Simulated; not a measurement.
# SnO: an energy map of one atom, part 2 of 3

This session takes SnO and sets out to map the energy of atom 3 (O) over a plane.

DFT PBEsol+D3(BJ), scalar-relativistic, plane waves, PAW. Earlier steps stand in the parts before.

## Step 9: Point p = 0.000, q = 0.600

input.yaml reads:

```yaml
crystal:
  lattice:
    - [3.355005, 0.0, 0.0]
    - [0.0, 5.674104, 0.0]
    - [0.0, 0.0, 4.22197]
  atoms:
    - { symbol: Sn, position: [0.0, 0.231909, 0.513144] }
    - { symbol: Sn, position: [0.5, 0.768091, 0.013144] }
    - { symbol: O, position: [0.0, 0.89125, 0.8789707526] }
    - { symbol: O, position: [0.5, 0.10875, 0.236857] }
basis:
  ecutwfc: 420
kpoints:
  mp_grid: { grid: [8, 6, 6] }
hamiltonian:
  xc: pbesol
  dispersion: d3bj
scf:
  occupations: { method: gaussian, width: 0.05 }
output:
  forces: true
  stress: true
  eigenvalues: true
```

Run with:

```console
dft run input.yaml --threads 1 --pin off --max-ram 2560MiB --backend cpu --events-out ev --progress --plain --runs-dir out
```

The log of the run (excerpt; [...] marks lines left out):

```text
[...]
SCF converged after 8 iterations
Free energy (F): -13020.525567 eV
[...]
E sigma→0 (E₀):  -13020.525567 eV
Fermi energy:    8.219896 eV
[...]
--- Forces (eV/Å), atoms counted from 1 ---
  atom   1  Sn     0.00000000    -0.04294980    -0.07616410
  atom   2  Sn     0.00000000    -2.83768171     2.82533016
  atom   3  O      0.00000000     2.89334430    -3.92547887
  atom   4  O      0.00000000    -0.01273046     1.17625165
[...]
--- Stress (GPa, compression-positive) ---
       15.015105       0.000000       0.000000
        0.000000       1.371731      -1.007317
        0.000000      -1.007317      -1.280269
  P = ⅓ Tr σ = 5.0355 GPa (50.355 kbar)
--- Band table (eV; the first three rows and the last of 100) ---
[... band rows left out ...]
[...]
```

It took 31 s on 1 thread of Intel Xeon at 2.50GHz (Skylake/Cascade Lake), shared host; peak memory 0.43 GiB.

## Step 10: At p = 0.600, q = -0.600

input.yaml: that of step 9 with these lines changed.

```diff
@@ -8,3 +8,3 @@
     - { symbol: Sn, position: [0.5, 0.768091, 0.013144] }
-    - { symbol: O, position: [0.0, 0.89125, 0.8789707526] }
+    - { symbol: O, position: [0.12645706, 0.9660219937, 0.5947432474] }
     - { symbol: O, position: [0.5, 0.10875, 0.236857] }
```

Run with:

```console
dft run input.yaml --threads 1 --pin off --max-ram 2560MiB --backend cpu --events-out ev --progress --plain --runs-dir out
```

The log of the run (excerpt; [...] marks lines left out):

```text
Warning: RAYON_NUM_THREADS=1 ignored (pool sized by the plan → 1); use --threads N
[...]
[... 4 set-up lines as earlier in the session ...]
[...]
Crystal: 4 atoms, lattice volume = 80.372 Å³
Basis set: ecut = 420 eV, 1551 PW (Γ), exchange–correlation on 48×80×60 points (8 copies of the dense FFT grid, shifted against one another)
[...]
WARN: dispersion: an atom stands within reach of a switch of its C6 between two reference coordination numbers of its element: through that C6 alone, e_disp changes by 0.025 eV or more while the distances to its neighbours run over a stretch of 0.05 Å that contains this geometry (sites [...]
E sigma→0 (E₀):  -13017.124007 eV
Entropy (-TS):   -0.000120 eV (-0.030 meV/atom)
Fermi energy:    7.253554 eV
[...]
--- Forces (eV/Å), atoms counted from 1 ---
  atom   1  Sn    -4.78978114    17.19329182    -4.41198101
  atom   2  Sn    -0.39558011     1.43997842    -0.47775962
  atom   3  O      3.47876118   -19.46656254     7.45237280
  atom   4  O      1.70659023     0.83330264    -2.56263405
[...]
--- Stress (GPa, compression-positive) ---
        4.845269     -10.853240      -2.082228
      -10.853237      45.692203     -16.107613
       -2.082227     -16.107619       1.209418
  P = ⅓ Tr σ = 17.2490 GPa (172.490 kbar)
--- Band table (eV; the first three rows and the last of 148) ---
[... band rows left out ...]
[...]
```

Wall time 46 s (1 thread of Intel Xeon at 2.50GHz (Skylake/Cascade Lake), shared host); peak memory 0.5 GiB.

## Step 11: p = 0.600, q = 0.000

input.yaml: that of step 10 with these lines changed.

```diff
@@ -8,3 +8,3 @@
     - { symbol: Sn, position: [0.5, 0.768091, 0.013144] }
-    - { symbol: O, position: [0.12645706, 0.9660219937, 0.5947432474] }
+    - { symbol: O, position: [0.12645706, 0.9660219937, 0.736857] }
     - { symbol: O, position: [0.5, 0.10875, 0.236857] }
```

Run with:

```console
dft run input.yaml --threads 1 --pin off --max-ram 2560MiB --backend cpu --events-out ev --progress --plain --runs-dir out
```

The log of the run (excerpt; [...] marks lines left out):

```text
[...]
SCF converged after 8 iterations
Free energy (F): -13020.591254 eV
[...]
E sigma→0 (E₀):  -13020.591254 eV
Fermi energy:    7.591375 eV
[...]
--- Forces (eV/Å), atoms counted from 1 ---
  atom   1  Sn    -0.73152879     3.80128026    -2.59132175
  atom   2  Sn     0.33774258     1.20792876    -0.05661044
  atom   3  O     -0.40536837    -4.86663043     2.47441373
  atom   4  O      0.79913967    -0.14254975     0.17351972
[...]
--- Stress (GPa, compression-positive) ---
       -2.745192      -2.089311       2.505177
       -2.089312       4.866707      -7.569549
        2.505176      -7.569548       4.702484
  P = ⅓ Tr σ = 2.2747 GPa (22.747 kbar)
--- Band table (eV; the first three rows and the last of 148) ---
[... band rows left out ...]
[...]
```

Wall time 48 s (1 thread of Intel Xeon at 2.50GHz (Skylake/Cascade Lake), shared host); peak memory 0.5 GiB.

## Step 12: p = 0.600, q = 0.600

input.yaml: that of step 11 with these lines changed.

```diff
@@ -8,3 +8,3 @@
     - { symbol: Sn, position: [0.5, 0.768091, 0.013144] }
-    - { symbol: O, position: [0.12645706, 0.9660219937, 0.736857] }
+    - { symbol: O, position: [0.12645706, 0.9660219937, 0.8789707526] }
     - { symbol: O, position: [0.5, 0.10875, 0.236857] }
```

Run with:

```console
dft run input.yaml --threads 1 --pin off --max-ram 2560MiB --backend cpu --events-out ev --progress --plain --runs-dir out
```

The log of the run (excerpt; [...] marks lines left out):

```text
[...]
SCF converged after 8 iterations
Free energy (F): -13019.676618 eV
[...]
E sigma→0 (E₀):  -13019.676618 eV
Fermi energy:    8.148350 eV
[...]
--- Forces (eV/Å), atoms counted from 1 ---
  atom   1  Sn     0.27190651     0.22707520    -0.11142956
  atom   2  Sn     4.97119610    -3.44067721     2.27885367
  atom   3  O     -6.95726307     2.71140491    -4.95893038
  atom   4  O      1.71415324     0.50219510     2.79151907
[...]
--- Stress (GPa, compression-positive) ---
       11.123105      -7.843477       9.432990
       -7.843476       6.164937      -1.129224
        9.432990      -1.129223       4.225188
  P = ⅓ Tr σ = 7.1711 GPa (71.711 kbar)
--- Band table (eV; the first three rows and the last of 148) ---
[... band rows left out ...]
[...]
```

Wall time 46 s (1 thread of Intel Xeon at 2.50GHz (Skylake/Cascade Lake), shared host); peak memory 0.5 GiB.

## Step 13: At p = -0.600, q = -0.300

input.yaml: that of step 12 with these lines changed.

```diff
@@ -8,3 +8,3 @@
     - { symbol: Sn, position: [0.5, 0.768091, 0.013144] }
-    - { symbol: O, position: [0.12645706, 0.9660219937, 0.8789707526] }
+    - { symbol: O, position: [-0.12645706, 0.8164780063, 0.6658001237] }
     - { symbol: O, position: [0.5, 0.10875, 0.236857] }
```

Run with:

```console
dft run input.yaml --threads 1 --pin off --max-ram 2560MiB --backend cpu --events-out ev --progress --plain --runs-dir out
```

The log of the run (excerpt; [...] marks lines left out):

```text
[...]
SCF converged after 7 iterations
Free energy (F): -13020.846532 eV
[...]
E sigma→0 (E₀):  -13020.846532 eV
Fermi energy:    7.709372 eV
[...]
--- Forces (eV/Å), atoms counted from 1 ---
  atom   1  Sn    -0.23343757    -1.15766636    -0.18620690
  atom   2  Sn    -1.22924998    -0.83752407     0.93950314
  atom   3  O      1.74702717     1.57703681    -0.38589746
  atom   4  O     -0.28433071     0.41815591    -0.36740222
[...]
--- Stress (GPa, compression-positive) ---
       -3.362616      -1.781996      -2.691972
       -1.781996      -6.182083      -1.964222
       -2.691971      -1.964224      -2.577138
  P = ⅓ Tr σ = -4.0406 GPa (-40.406 kbar)
--- Band table (eV; the first three rows and the last of 148) ---
[... band rows left out ...]
[...]
```

Wall time 48 s (1 thread of Intel Xeon at 2.50GHz (Skylake/Cascade Lake), shared host); peak memory 0.5 GiB.

## Step 14: At p = -0.600, q = 0.300

input.yaml: that of step 13 with these lines changed.

```diff
@@ -8,3 +8,3 @@
     - { symbol: Sn, position: [0.5, 0.768091, 0.013144] }
-    - { symbol: O, position: [-0.12645706, 0.8164780063, 0.6658001237] }
+    - { symbol: O, position: [-0.12645706, 0.8164780063, 0.8079138763] }
     - { symbol: O, position: [0.5, 0.10875, 0.236857] }
@@ -23 +23,5 @@
   eigenvalues: true
+  write_density: true
+  write_potential: true
+  elf: true
+  volumetric_format: npy
```

Run with:

```console
dft run input.yaml --threads 1 --pin off --max-ram 2560MiB --backend cpu --events-out ev --progress --plain --runs-dir out
```

The log of the run (excerpt; [...] marks lines left out):

```text
Warning: RAYON_NUM_THREADS=1 ignored (pool sized by the plan → 1); use --threads N
[...]
[... 4 set-up lines as earlier in the session ...]
[...]
Crystal: 4 atoms, lattice volume = 80.372 Å³
[...]
  atom   1  Sn    -0.08429052    -0.10658569    -0.27309166
  atom   2  Sn   -20.08574680    -5.85009425    14.96862150
  atom   3  O     20.41062516     5.73356834   -15.05152756
  atom   4  O     -0.24055937     0.22305395     0.35591307
[...]
--- Stress (GPa, compression-positive) ---
       46.645183       9.146340     -34.367749
        9.146329       0.195563      -6.801386
      -34.367753      -6.801388      22.051350
  P = ⅓ Tr σ = 22.9640 GPa (229.640 kbar)
--- Band table (eV; the first three rows and the last of 148) ---
[... band rows left out ...]
[...]
```

It took 60 s on 1 thread of Intel Xeon at 2.50GHz (Skylake/Cascade Lake), shared host; peak memory 0.49 GiB.

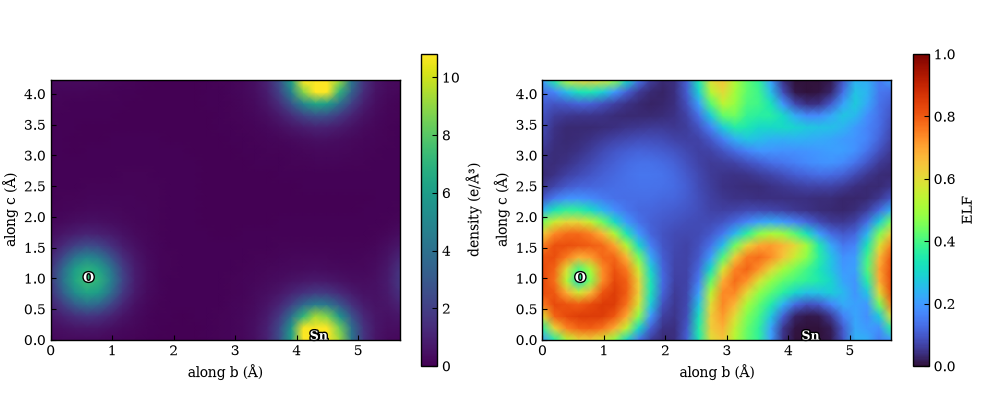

Density (left) and ELF (right) in a lattice plane of the grid's cell (edges 5.67 and 4.22 Å, at 0.500 of the third edge), which holds Sn and O. Only atoms in the plane are labelled; the density scale stops at 10.81 e/Å³. Both are smooth fields of the valence electrons: close to the nuclei they are not physical.

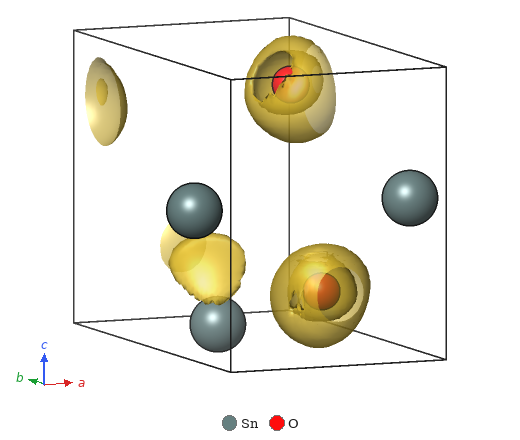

Surface of ELF = 0.79, drawn in one cell.

Outside the cores ELF peaks at 0.85 beside O, off the lines to its neighbours, 0.7 Å from O; 0.85 in the shell around O, 0.6 Å from O; 0.83 beside Sn, off the lines to its neighbours, 1.5 Å from Sn.

## Step 15: At p = -0.300, q = -0.600

input.yaml: that of step 14 with these lines changed.

```diff
@@ -8,3 +8,3 @@
     - { symbol: Sn, position: [0.5, 0.768091, 0.013144] }
-    - { symbol: O, position: [-0.12645706, 0.8164780063, 0.8079138763] }
+    - { symbol: O, position: [-0.06322853, 0.8538640031, 0.5947432474] }
     - { symbol: O, position: [0.5, 0.10875, 0.236857] }
@@ -23,5 +23 @@
   eigenvalues: true
-  write_density: true
-  write_potential: true
-  elf: true
-  volumetric_format: npy
```

Run with:

```console
dft run input.yaml --threads 1 --pin off --max-ram 2560MiB --backend cpu --events-out ev --progress --plain --runs-dir out
```

The log of the run (excerpt; [...] marks lines left out):

```text
[...]
SCF converged after 6 iterations
Free energy (F): -13020.834022 eV
[...]
E sigma→0 (E₀):  -13020.834022 eV
Fermi energy:    7.315600 eV
[...]
--- Forces (eV/Å), atoms counted from 1 ---
  atom   1  Sn    -0.12003754    -1.40142772    -0.39654020
  atom   2  Sn     0.21705369     0.43870095    -0.90295943
  atom   3  O      0.28643762     0.37387709     2.20397874
  atom   4  O     -0.38348385     0.58882675    -0.90432114
[...]
--- Stress (GPa, compression-positive) ---
       -5.354031      -1.957663       1.259564
       -1.957665      -6.501251      -3.293274
        1.259564      -3.293273     -11.509228
  P = ⅓ Tr σ = -7.7882 GPa (-77.882 kbar)
--- Band table (eV; the first three rows and the last of 148) ---
[... band rows left out ...]
[...]
```

Run time: 39 s. Hardware: 1 thread of Intel Xeon at 2.50GHz (Skylake/Cascade Lake), shared host; peak memory 0.5 GiB.

## Step 16: At p = -0.300, q = 0.000

input.yaml: that of step 15 with these lines changed.

```diff
@@ -8,3 +8,3 @@
     - { symbol: Sn, position: [0.5, 0.768091, 0.013144] }
-    - { symbol: O, position: [-0.06322853, 0.8538640031, 0.5947432474] }
+    - { symbol: O, position: [-0.06322853, 0.8538640031, 0.736857] }
     - { symbol: O, position: [0.5, 0.10875, 0.236857] }
@@ -23 +23,5 @@
   eigenvalues: true
+  write_density: true
+  write_potential: true
+  elf: true
+  volumetric_format: npy
```

Run with:

```console
dft run input.yaml --threads 1 --pin off --max-ram 2560MiB --backend cpu --events-out ev --progress --plain --runs-dir out
```

The log of the run (excerpt; [...] marks lines left out):

```text
[...]
SCF converged after 6 iterations
Free energy (F): -13021.364107 eV
[...]
E sigma→0 (E₀):  -13021.364107 eV
Fermi energy:    7.757772 eV
[...]
--- Forces (eV/Å), atoms counted from 1 ---
  atom   1  Sn    -0.15551863    -0.82379109    -0.02015429
  atom   2  Sn    -1.75349026    -0.81620178     1.29978239
  atom   3  O      2.12677411     1.61789283    -1.32551557
  atom   4  O     -0.21778625     0.02203833     0.04601882
[...]
--- Stress (GPa, compression-positive) ---
       -1.738600       0.332655      -3.761011
        0.332656      -4.732947      -0.751021
       -3.761010      -0.751018      -1.446877
  P = ⅓ Tr σ = -2.6395 GPa (-26.395 kbar)
--- Band table (eV; the first three rows and the last of 148) ---
[... band rows left out ...]
[...]
```

It took 58 s on 1 thread of Intel Xeon at 2.50GHz (Skylake/Cascade Lake), shared host; peak memory 0.49 GiB.

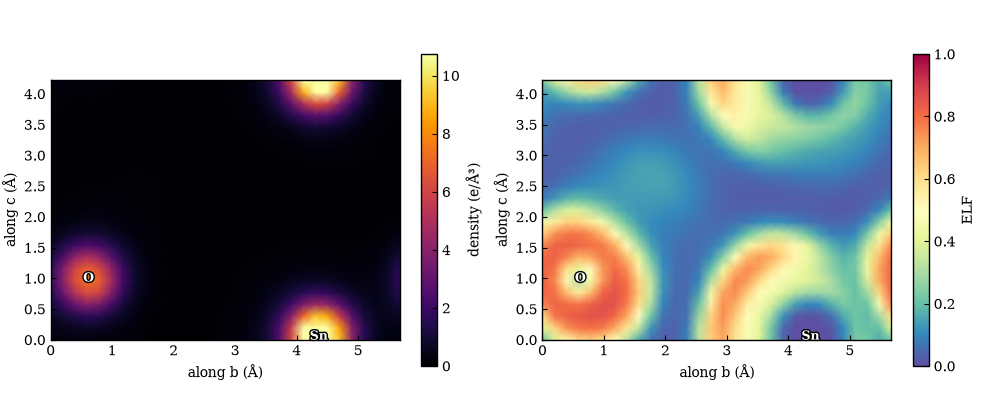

Density (left) and ELF (right) in a lattice plane of the grid's cell (edges 5.67 and 4.22 Å, at 0.500 of the third edge), which holds Sn and O. Only atoms in the plane are labelled; the density scale stops at 10.74 e/Å³. Both are smooth fields of the valence electrons: close to the nuclei they are not physical.

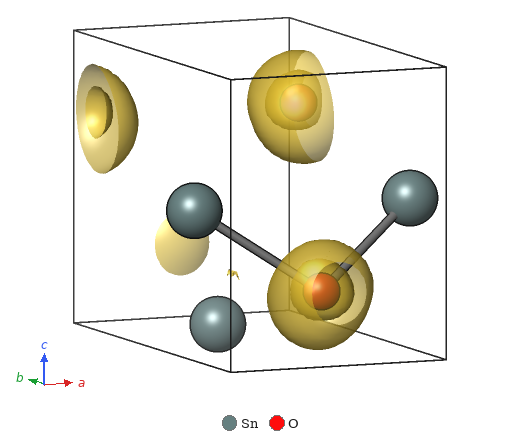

Surface of ELF = 0.77, drawn in one cell.

The highest ELF values outside the cores: 0.86 beside O, off the lines to its neighbours, 0.6 Å from O; 0.83 in the shell around O, 0.6 Å from O; 0.77 beside Sn, off the lines to its neighbours, 1.4 Å from Sn.

## Step 17: At p = -0.300, q = 0.600

input.yaml: that of step 16 with these lines changed.

```diff
@@ -8,3 +8,3 @@
     - { symbol: Sn, position: [0.5, 0.768091, 0.013144] }
-    - { symbol: O, position: [-0.06322853, 0.8538640031, 0.736857] }
+    - { symbol: O, position: [-0.06322853, 0.8538640031, 0.8789707526] }
     - { symbol: O, position: [0.5, 0.10875, 0.236857] }
@@ -23,5 +23 @@
   eigenvalues: true
-  write_density: true
-  write_potential: true
-  elf: true
-  volumetric_format: npy
```

Run with:

```console
dft run input.yaml --threads 1 --pin off --max-ram 2560MiB --backend cpu --events-out ev --progress --plain --runs-dir out
```

The log of the run (excerpt; [...] marks lines left out):

```text
Warning: RAYON_NUM_THREADS=1 ignored (pool sized by the plan → 1); use --threads N
[...]
[... 4 set-up lines as earlier in the session ...]
[...]
Crystal: 4 atoms, lattice volume = 80.372 Å³
[...]
  atom   1  Sn    -0.04079769     0.12767381    -0.21078980
  atom   2  Sn   -12.03130801    -5.93886155     6.91492752
  atom   3  O     12.48566205     5.79220814    -7.53487082
  atom   4  O     -0.41354286     0.01899421     0.83070544
[...]
--- Stress (GPa, compression-positive) ---
       40.241690      10.040097     -14.146506
       10.040093       3.480196      -4.214269
      -14.146507      -4.214272       3.336909
  P = ⅓ Tr σ = 15.6863 GPa (156.863 kbar)
--- Band table (eV; the first three rows and the last of 148) ---
[... band rows left out ...]
[...]
```

Run time: 54 s. Hardware: 1 thread of Intel Xeon at 2.50GHz (Skylake/Cascade Lake), shared host; peak memory 0.5 GiB.

## Step 18: Point p = 0.000, q = -0.300

input.yaml: that of step 17 with these lines changed.

```diff
@@ -8,3 +8,3 @@
     - { symbol: Sn, position: [0.5, 0.768091, 0.013144] }
-    - { symbol: O, position: [-0.06322853, 0.8538640031, 0.8789707526] }
+    - { symbol: O, position: [0.0, 0.89125, 0.6658001237] }
     - { symbol: O, position: [0.5, 0.10875, 0.236857] }
```

Run with:

```console
dft run input.yaml --threads 1 --pin off --max-ram 2560MiB --backend cpu --events-out ev --progress --plain --runs-dir out
```

The log of the run (excerpt; [...] marks lines left out):

```text
[...]
SCF converged after 6 iterations
Free energy (F): -13021.432318 eV
[...]
E sigma→0 (E₀):  -13021.432318 eV
Fermi energy:    7.549615 eV
[...]
--- Forces (eV/Å), atoms counted from 1 ---
  atom   1  Sn     0.00000000    -0.01658756    -0.45706066
  atom   2  Sn     0.00000000     0.96435862    -0.96074947
  atom   3  O      0.00000000    -1.04310711     1.87255890
  atom   4  O      0.00000000     0.09530386    -0.45464087
[...]
--- Stress (GPa, compression-positive) ---
       -6.502488       0.000000       0.000000
        0.000000      -3.163975      -1.529509
        0.000000      -1.529509      -7.556452
  P = ⅓ Tr σ = -5.7410 GPa (-57.410 kbar)
--- Band table (eV; the first three rows and the last of 100) ---
[... band rows left out ...]
[...]
```

Wall time 28 s (1 thread of Intel Xeon at 2.50GHz (Skylake/Cascade Lake), shared host); peak memory 0.43 GiB.

[end of part 2 of 3]
